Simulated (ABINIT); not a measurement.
# Beyond one shot: Sr3BiN (Pm-3m)

Wanted: G0W0 and self-consistent gaps of Sr3BiN (Pm-3m), with the cost of the cycles.

Calculated with ABINIT 10.8.3; LDA and many-body steps on it, plane waves.

### 1. Starting point

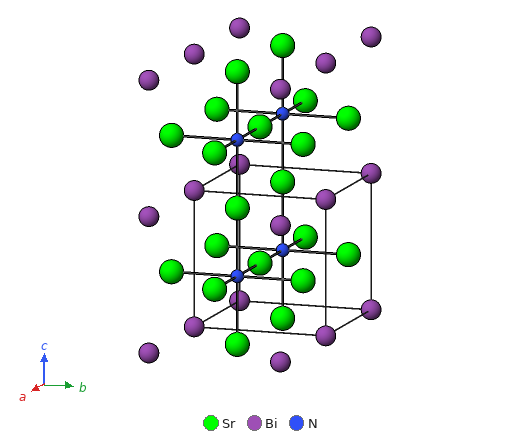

The cell as given, slightly off an axis (strontium green, bismuth purple, nitrogen blue). 2×1×2 cells are drawn. Some periodic images of atoms are drawn too.

As a file:

```cif
data_structure
_symmetry_space_group_name_H-M 'Pm-3m'
_symmetry_Int_Tables_number 221
_cell_length_a 5.2349
_cell_length_b 5.2349
_cell_length_c 5.2349
_cell_angle_alpha 90.000
_cell_angle_beta 90.000
_cell_angle_gamma 90.000
_cell_volume 143.46
loop_
_atom_site_label
_atom_site_type_symbol
_atom_site_symmetry_multiplicity
_atom_site_Wyckoff_symbol
_atom_site_fract_x
_atom_site_fract_y
_atom_site_fract_z
_atom_site_occupancy
Sr1 Sr 3 c 0.50000 0.50000 0.00000 1
Bi1 Bi 1 a 0.00000 0.00000 0.00000 1
N1 N 1 b 0.50000 0.50000 0.50000 1
```

The cell and positions are those that the Materials Project relaxed with its own functionals (PBE, PBE+U or r2SCAN), kept fixed. Spin-orbit coupling is left out unless a step names it.

### 2. Empty states on the mesh, 2×2×2 mesh, 177 bands

This step: ABINIT 10.8.3; DFT, LDA, plane waves, norm-conserving pseudopotentials.

The sums over transitions need many empty states on a uniform mesh; this step solves for them.

run.abi

```
acell 3*1.0 Angstrom
rprim 
  5.234939930000 0.000000000000 0.000000000000
  0.000000000000 5.234939930000 0.000000000000
  0.000000000000 0.000000000000 5.234939930000
ntypat 3
znucl 38 83 7
natom 5
typat 1 1 1 2 3
xred 
  0.500000000000 0.500000000000 0.000000000000
  0.000000000000 0.500000000000 0.500000000000
  0.500000000000 0.000000000000 0.500000000000
  0.000000000000 0.000000000000 0.000000000000
  0.500000000000 0.500000000000 0.500000000000
pp_dirpath "pseudos"
pseudos "Sr.upf, Bi.upf, N.upf"
ecut 36
ngkpt 2 2 2
nshiftk 1
shiftk 0 0 0
kptopt 1
chksymbreak 0
iscf -2
irdden 1
istwfk *1
nband 177
nbdbuf 16
tolwfr 1e-09
nstep 60
prtvol 0
indata_prefix "in"
outdata_prefix "out"
tmpdata_prefix "tmp"
```

Command:

```sh
> OMP_NUM_THREADS=1 mpirun -n 4 abinit run.abi > log
```

Numbers of over 12 decimals in the logs are rounded to 6 here.

The log of the run:

```text
.Version 10.8.3 of ABINIT. v10.8.2 released Aug 2026.

 Symmetries : space group Pm -3 m (#221); Bravais cP (primitive cubic)
[... echo of the input left out ...]
== DATASET  1 ==================================================================
-   mpi_nproc: 4, omp_nthreads: 1 (-1 if OMP is not activated)

--- !DatasetInfo
iteration_state: {dtset: 1, }
dimensions: {natom: 5, nkpt: 4, mband: 177, nsppol: 1, nspinor: 1, nspden: 1, mpw: 10026, }
cutoff_energies: {ecut:  36.0, pawecutdg:  -1.0, }
[...]
1.95193    1.95193    1.95193    1.96087    1.96087    1.96087    1.97126    1.97126
   1.97126    2.00371    2.00371    2.00372    2.03100    2.03207    2.04464    2.04521
   2.04872
 prteigrs : prtvol=0 or 1, do not print more k-points.

== END DATASET(S) ==============================================================
================================================================================

 -outvars: echo values of variables after computation  --------
            nband         177
             nkpt           4
          spgroup         221
 [... the other variables as echoed above ...]

 Calculation completed.
```

Elapsed: 82 s, on 4 MPI ranks of Arm Neoverse V1, shared host; peak memory 0.5 GiB; 5.5 min of CPU time.

Numbers from this step:

| Item | Value |
| --- | --- |
| gap | 0.2585 eV |
| k of the valence top | 0, 0, 0 |
| k of the conduction bottom | 0, 0, 0 |
| least direct gap | 0.2585 eV |
| k points computed | 4 |
| lowest point of the top converged band, above the valence top | 45.74 eV |

On this mesh the gap is 0.259 eV.

The density comes from a self-consistent run that is not shown.

### 3. Screening, 2×2×2 mesh, 161 bands, screening to 130.6 eV

The RPA dielectric matrix is built and inverted for each q.

This step: RPA screening on LDA, plane waves, norm-conserving pseudopotentials.

run.abi, as its differences from that of step 2:

```diff
@@ -23,10 +23,11 @@
 chksymbreak 0
-iscf -2
-irdden 1
 istwfk *1
-nband 177
-nbdbuf 16
-tolwfr 1e-09
-nstep 60
-prtvol 0
+occopt 1
+irdwfk 1
+optdriver 3
+nband 161
+ecuteps 4.8
+inclvkb 2
+awtr 1
+symchi 1
 indata_prefix "in"
```

The log of the run:

```text
.Version 10.8.3 of ABINIT. v10.8.2 released Aug 2026.

 Symmetries : space group Pm -3 m (#221); Bravais cP (primitive cubic)
[... echo of the input left out ...]
== DATASET  1 ==================================================================
-   mpi_nproc: 4, omp_nthreads: 1 (-1 if OMP is not activated)

--- !DatasetInfo
iteration_state: {dtset: 1, }
dimensions: {natom: 5, nkpt: 4, mband: 161, nsppol: 1, nspinor: 1, nspden: 1, mpw: 10026, }
cutoff_energies: {ecut:  36.0, pawecutdg:  -1.0, }
electrons: {nelect:   5.80000000E+01, charge:   0.00000000E+00, occopt:   1.00000000E+00, tsmear:   1.00000000E-02, }

 SCREENING: Calculation of the susceptibility and dielectric matrices

 Based on a program developped by R.W. Godby, V. Olevano, G. Onida, and L. Reining.
 Incorporated in ABINIT by V. Olevano, G.-M. Rignanese, and M. Torrent.
.Using double precision arithmetic ; gwpc =  8

[... cell and pseudopotentials left out ...]
--------------------------------------------------------------------------------

 ==== K-mesh for the wavefunctions ====
 Number of points in the irreducible wedge :     4
[... list of points left out ...]
 Together with 48 symmetry operations and time-reversal symmetry
 yields     8 points in the full Brillouin Zone.

 ==== Q-mesh for the screening function ====
 Number of points in the irreducible wedge :     4
[... list of points left out ...]
 Together with 48 symmetry operations and time-reversal symmetry
 yields     8 points in the full Brillouin Zone.

 setmesh: FFT mesh size selected  =    40x   40x   40
          total number of points  =        64000

 vcoul_init : cutoff-mode = AUXILIARY_FUNCTION
 q-points for optical limit:   1
     1)      0.000010    0.000020    0.000030

- screening: taking advantage of time-reversal symmetry
- Maximum band index for partially occupied states nbvw = 29
- Remaining bands to be divided among processors   nbcw = 132
- Number of bands treated by each node ~33

 Number of electrons calculated from density =   58.0000; Expected =   58.0000
 average of density, n =  0.059910
 r_s =    1.5854
 omega_plasma =   23.6104 [eV]

 calculating chi0 at frequencies [eV] :
  1    0.000000E+00    0.000000E+00
  2    0.000000E+00    2.361042E+01

--------------------------------------------------------------------------------
  q-point number  1        q = ( 0.000000, 0.000000, 0.000000) [r.l.u.]
--------------------------------------------------------------------------------
[... chi0 elements left out ...]
 For q-point:  0.000010 0.000020 0.000030
  dielectric constant = 762.7184
  dielectric constant without local fields = 877.4727

  Average fulfillment of the sum rule on Im[epsilon] for q-point    1 :     67.40  [%]
[... wings left out ...]
  q-point number  2        q = ( 0.500000, 0.000000, 0.000000) [r.l.u.]
--------------------------------------------------------------------------------
[... chi0 elements left out ...]
  Average fulfillment of the sum rule on Im[epsilon] for q-point    2 :     74.18  [%]

 [... 2 further q-points ...]
```

Wall time 55 s (4 MPI ranks); peak memory 1.8 GiB; 3.6 min of CPU time.

This step gave:

```yaml
eps_infinity_with_local_fields_on_this_mesh_along_the_program_s_q_direction: 762.7
the_same_without_local_fields: 877.5
plasma_frequency: 23.61 eV
plane_waves_in_the_screening_matrix: 461
```

Local fields lower ε∞ by 13 %. The value itself is an artefact of the mesh, where one narrow direct gap carries too much weight.

### 4. G0W0

The self-energy is evaluated for the states that the input lists, and the levels follow from it, in one-shot runs by the linearised quasiparticle equation.

This step: G0W0 on LDA, plane waves, norm-conserving pseudopotentials.

run.abi, as its differences from that of step 3:

```diff
@@ -26,8 +26,15 @@
 irdwfk 1
-optdriver 3
+optdriver 4
 nband 161
+gwcalctyp 0
+ecutsigx 36
+symsigma 1
+nkptgw 1
+kptgw 
+  0.0000000000 0.0000000000 0.0000000000
+bdgw 
+  27 31
 ecuteps 4.8
-inclvkb 2
-awtr 1
-symchi 1
+irdscr 1
+ppmodel 1
 indata_prefix "in"
```

The log of the run:

```text
.Version 10.8.3 of ABINIT. v10.8.2 released Aug 2026.

 Symmetries : space group Pm -3 m (#221); Bravais cP (primitive cubic)
[... echo of the input left out ...]
== DATASET  1 ==================================================================
-   mpi_nproc: 4, omp_nthreads: 1 (-1 if OMP is not activated)

--- !DatasetInfo
iteration_state: {dtset: 1, }
dimensions: {natom: 5, nkpt: 4, mband: 161, nsppol: 1, nspinor: 1, nspden: 1, mpw: 10026, }
cutoff_energies: {ecut:  36.0, pawecutdg:  -1.0, }
electrons: {nelect:   5.80000000E+01, charge:   0.00000000E+00, occopt:   1.00000000E+00, tsmear:   1.00000000E-02, }

 SIGMA: Calculation of the GW corrections

 Based on a program developped by R.W. Godby, V. Olevano, G. Onida, and L. Reining.
 Incorporated in ABINIT by V. Olevano, G.-M. Rignanese, and M. Torrent.
.Using double precision arithmetic ; gwpc =  8

[... cell and pseudopotentials left out ...]
--------------------------------------------------------------------------------

 ==== K-mesh for the wavefunctions ====
 Number of points in the irreducible wedge :     4
[... list of points left out ...]
 Together with 48 symmetry operations and time-reversal symmetry
 yields     8 points in the full Brillouin Zone.

 ==== Q-mesh for screening function ====
 Number of points in the irreducible wedge :     4
[... list of points left out ...]
 Together with 48 symmetry operations and time-reversal symmetry
 yields     8 points in the full Brillouin Zone.

 vcoul_init : cutoff-mode = AUXILIARY_FUNCTION
 q-points for optical limit:   1
     1)      0.000010    0.000020    0.000030
 setmesh: FFT mesh size selected  =    54x   54x   54
          total number of points  =       157464

 Number of electrons calculated from density =   58.0000; Expected =   58.0000
 average of density, n =  0.059910
 r_s =    1.5854
 omega_plasma =   23.6104 [eV]

 === KS Band Gaps ===
  >>>> For spin  1
   Minimum direct gap =   0.2585 [eV], located at k-point      :   0.0000  0.0000  0.0000
   Fundamental gap    =   0.2585 [eV], Top of valence bands at :   0.0000  0.0000  0.0000
                                       Bottom of conduction at :   0.0000  0.0000  0.0000
 SIGMA fundamental parameters:
 PLASMON POLE MODEL  1
 number of plane-waves for SigmaX                 9939
 number of plane-waves for SigmaC and W            461
 number of plane-waves for wavefunctions          9939
 number of bands                                   161
 number of independent spin polarizations            1
 number of spinorial components                      1
 number of k-points in IBZ                           4
 number of q-points in IBZ                           4
 number of symmetry operations                      48
 number of k-points in BZ                            8
 number of q-points in BZ                            8
 number of frequencies for dSigma/dE                 9
 frequency step for dSigma/dE [eV]                0.25
 number of omega for Sigma on real axis              0
 max omega for Sigma on real axis  [eV]           0.00
 zcut for avoiding poles [eV]                     0.10

 EPSILON^-1 parameters (SCR file):
 dimension of the eps^-1 matrix on file            461
 dimension of the eps^-1 matrix used               461
 number of plane-waves for wavefunctions          9939
 number of bands                                   161
 number of q-points in IBZ                           4
 number of frequencies                               2
 number of real frequencies                          1
 number of imag frequencies                          1

 matrix elements of self-energy operator (all in [eV])

 Perturbative Calculation

--- !SelfEnergy_ee
iteration_state: {dtset: 1, }
kpoint     : [   0.000,    0.000,    0.000, ]
spin       : 1
KS_gap     :    0.259
QP_gap     :    0.429
Delta_QP_KS:    0.170
data: !SigmaeeData |
     Band     E0 <VxcDFT>   SigX SigC(E0)      Z dSigC/dE  Sig(E)    E-E0       E
       27   6.971 -14.528 -17.047   2.911   0.753  -0.327 -14.232   0.295   7.266
       28   6.971 -14.528 -17.047   2.911   0.753  -0.327 -14.232   0.295   7.266
       29   6.971 -14.528 -17.047   2.911   0.753  -0.327 -14.232   0.295   7.266
       30   7.229  -8.597  -4.130  -3.893   0.810  -0.234  -8.132   0.465   7.695
       31   7.229  -8.597  -4.130  -3.893   0.810  -0.234  -8.132   0.465   7.695

== END DATASET(S) ==============================================================
================================================================================

 -outvars: echo values of variables after computation  --------
           etotal      0.0000000000E+00
            nband         161
             nkpt           4
          spgroup         221
 [... the other variables as echoed above ...]

 Calculation completed.
```

Run time: 13 s. Hardware: 4 MPI ranks; peak memory 1.5 GiB.

Numbers from this step:

```yaml
g0w0_gap_on_the_points_computed: 0.4290 eV
starting_gap_on_the_mesh: 0.2585 eV
k_of_the_valence_top: 0, 0, 0
k_of_the_conduction_bottom: 0, 0, 0
z_at_the_valence_top: 0.753
z_at_the_conduction_bottom: 0.81
least_direct_g0w0_gap_on_the_computed_points: 0.4290 eV
```

The gap on the mesh goes from 0.26 eV to 0.43 eV, a correction of +0.17 eV.

### 5. evGW0, cycle 1

This step: evGW0 on LDA, plane waves, norm-conserving pseudopotentials.

run.abi, as its differences from that of step 4:

```diff
@@ -28,10 +28,16 @@
 nband 161
-gwcalctyp 0
+gwcalctyp 10
 ecutsigx 36
 symsigma 1
-nkptgw 1
+nkptgw 4
 kptgw 
   0.0000000000 0.0000000000 0.0000000000
+  0.5000000000 0.0000000000 0.0000000000
+  0.5000000000 0.5000000000 0.0000000000
+  0.5000000000 0.5000000000 0.5000000000
 bdgw 
-  27 31
+  24 39
+  24 39
+  24 39
+  24 39
 ecuteps 4.8
```

The log of the run:

```text
.Version 10.8.3 of ABINIT. v10.8.2 released Aug 2026.

 Symmetries : space group Pm -3 m (#221); Bravais cP (primitive cubic)
[... echo of the input left out ...]
== DATASET  1 ==================================================================
-   mpi_nproc: 4, omp_nthreads: 1 (-1 if OMP is not activated)

--- !DatasetInfo
iteration_state: {dtset: 1, }
dimensions: {natom: 5, nkpt: 4, mband: 161, nsppol: 1, nspinor: 1, nspden: 1, mpw: 10026, }
cutoff_energies: {ecut:  36.0, pawecutdg:  -1.0, }
electrons: {nelect:   5.80000000E+01, charge:   0.00000000E+00, occopt:   1.00000000E+00, tsmear:   1.00000000E-02, }

 SIGMA: Calculation of the GW corrections

 Based on a program developped by R.W. Godby, V. Olevano, G. Onida, and L. Reining.
 Incorporated in ABINIT by V. Olevano, G.-M. Rignanese, and M. Torrent.
.Using double precision arithmetic ; gwpc =  8

[... cell and pseudopotentials left out ...]
--------------------------------------------------------------------------------

 ==== K-mesh for the wavefunctions ====
 Number of points in the irreducible wedge :     4
[... list of points left out ...]
 Together with 48 symmetry operations and time-reversal symmetry
 yields     8 points in the full Brillouin Zone.

 ==== Q-mesh for screening function ====
 Number of points in the irreducible wedge :     4
[... list of points left out ...]
 Together with 48 symmetry operations and time-reversal symmetry
 yields     8 points in the full Brillouin Zone.

 vcoul_init : cutoff-mode = AUXILIARY_FUNCTION
 q-points for optical limit:   1
     1)      0.000010    0.000020    0.000030
 setmesh: FFT mesh size selected  =    54x   54x   54
          total number of points  =       157464

 Number of electrons calculated from density =   58.0000; Expected =   58.0000
[...]
--- !SelfEnergy_ee
iteration_state: {dtset: 1, }
kpoint     : [   0.500,    0.500,    0.000, ]
spin       : 1
KS_gap     :    2.915
QP_gap     :    3.093
Delta_QP_KS:    0.178
data: !SigmaeeData |
     Band     E_DFT   <VxcDFT>   E(N-1)  <Hhartree>   SigX  SigC[E(N-1)]    Z     dSigC/dE  Sig[E(N)]  DeltaE  E(N)_pert E(N)_diago
[...]
--- !SelfEnergy_ee
iteration_state: {dtset: 1, }
kpoint     : [   0.500,    0.500,    0.500, ]
spin       : 1
KS_gap     :    3.333
QP_gap     :    4.243
Delta_QP_KS:    0.910
data: !SigmaeeData |
     Band     E_DFT   <VxcDFT>   E(N-1)  <Hhartree>   SigX  SigC[E(N-1)]    Z     dSigC/dE  Sig[E(N)]  DeltaE  E(N)_pert E(N)_diago
[...]
38    11.968   -11.303    11.968    23.271    -5.541    -4.403     0.763    -0.311   -10.267     1.036    13.004    13.327
       39    12.995    -9.336    12.995    22.331    -4.101    -4.712     0.753    -0.328    -8.942     0.394    13.389    13.518

 New Fermi energy :        2.786759E-01 Ha ,    7.583156E+00 eV

 === QP Band Gaps ===
  >>>> For spin  1
   Minimum direct gap =   0.4408 [eV], located at k-point      :   0.0000  0.0000  0.0000
   Fundamental gap    =   0.4408 [eV], Top of valence bands at :   0.0000  0.0000  0.0000
                                       Bottom of conduction at :   0.0000  0.0000  0.0000

 writing QP data on file : out_QPS

 Convergence of QP corrections
 >>>>> For spin  1 <<<<<
.  kptgw no:  1; Maximum DeltaE = (   0.000   0.000) for band index: 16
.  kptgw no:  2; Maximum DeltaE = (   0.295   0.000) for band index: 13
.  kptgw no:  3; Maximum DeltaE = (   0.743  -0.000) for band index: 16
.  kptgw no:  4; Maximum DeltaE = (   0.435  -0.000) for band index: 14

== END DATASET(S) ==============================================================
================================================================================

 -outvars: echo values of variables after computation  --------
           etotal      0.0000000000E+00
            nband         161
             nkpt           4
          spgroup         221
 [... the other variables as echoed above ...]

 Calculation completed.
```

Wall time 2.4 min (4 MPI ranks); peak memory 2 GiB; 9.6 min of CPU time.

Numbers from this step:

```
quasiparticle gap on the mesh                         : 0.4410 eV
gap of the density functional on the mesh             : 0.2585 eV
k of the valence top                                  : 0, 0, 0
k of the conduction bottom                            : 0, 0, 0
Z at the valence top                                  : 0.753
Z at the conduction bottom                            : 0.81
least direct quasiparticle gap on the computed points : 0.4410 eV
```

Against G0W0 in ABINIT (2×2×2 mesh, 161 bands, screening to 130.6 eV, Godby-Needs plasmon pole), the gap moves by +0.012 eV. This first cycle still uses the starting levels; it takes the full correction, at all points of the mesh, and its linearised value is 0.429 eV.

### 6. evGW0, cycle 2

The corrected levels of the last cycle go back in.

run.abi, as its differences from that of step 5:

```diff
@@ -45,2 +45,3 @@
 ppmodel 1
+irdqps 1
 indata_prefix "in"
```

The log of the run:

```text
.Version 10.8.3 of ABINIT. v10.8.2 released Aug 2026.

 Symmetries : space group Pm -3 m (#221); Bravais cP (primitive cubic)
[... echo of the input left out ...]
== DATASET  1 ==================================================================
-   mpi_nproc: 4, omp_nthreads: 1 (-1 if OMP is not activated)

--- !DatasetInfo
iteration_state: {dtset: 1, }
dimensions: {natom: 5, nkpt: 4, mband: 161, nsppol: 1, nspinor: 1, nspden: 1, mpw: 10026, }
cutoff_energies: {ecut:  36.0, pawecutdg:  -1.0, }
[...]
.  kptgw no:  2; Maximum DeltaE = (   0.000   0.000) for band index:  1
.  kptgw no:  3; Maximum DeltaE = (  -0.049  -0.000) for band index:  3
.  kptgw no:  4; Maximum DeltaE = (   0.958  -0.199) for band index: 10

== END DATASET(S) ==============================================================
================================================================================

 -outvars: echo values of variables after computation  --------
           etotal      0.0000000000E+00
            nband         161
             nkpt           4
          spgroup         221
 [... the other variables as echoed above ...]

 Calculation completed.
```

The job ended after 2.4 min (4 MPI ranks; peak memory 2 GiB; 9.7 min of CPU time).

This step gave:

- quasiparticle gap on the mesh: 0.4400 eV
- gap of the density functional on the mesh: 0.2585 eV
- k of the valence top: 0, 0, 0
- k of the conduction bottom: 0, 0, 0
- least direct quasiparticle gap on the computed points: 0.4400 eV

Against the cycle before, the gap moves by −0.001 eV.

(Part 1 of 2 ends here.)

[Paths, hosts, dates, memory and timing lines, banners, echoed tables and standing remarks are left out of the program output.]

[Logs are printed without paths, hosts, clocks, repeated set-up lines and the standing remarks that a program may print on its own settings, such as how far it seeks lower states.]

[Runs of the session that timed out or met a known fault of the program may be left out.]

[Hosts, paths, dates, database ids (printed as entryN), source tags and the programs' standing remarks are cut or masked in the printed files.]

[G0W0 gaps are taken among the corrected bands and points alone; a level outside them can change the order at an edge.]

[Where the unnamed code stands beside ABINIT at settings called matched, ABINIT's density can come from a denser mesh and the files from another edition; pairs whose starting gaps differed by over 0.03 eV were left out, so agreement reads better than it is.]
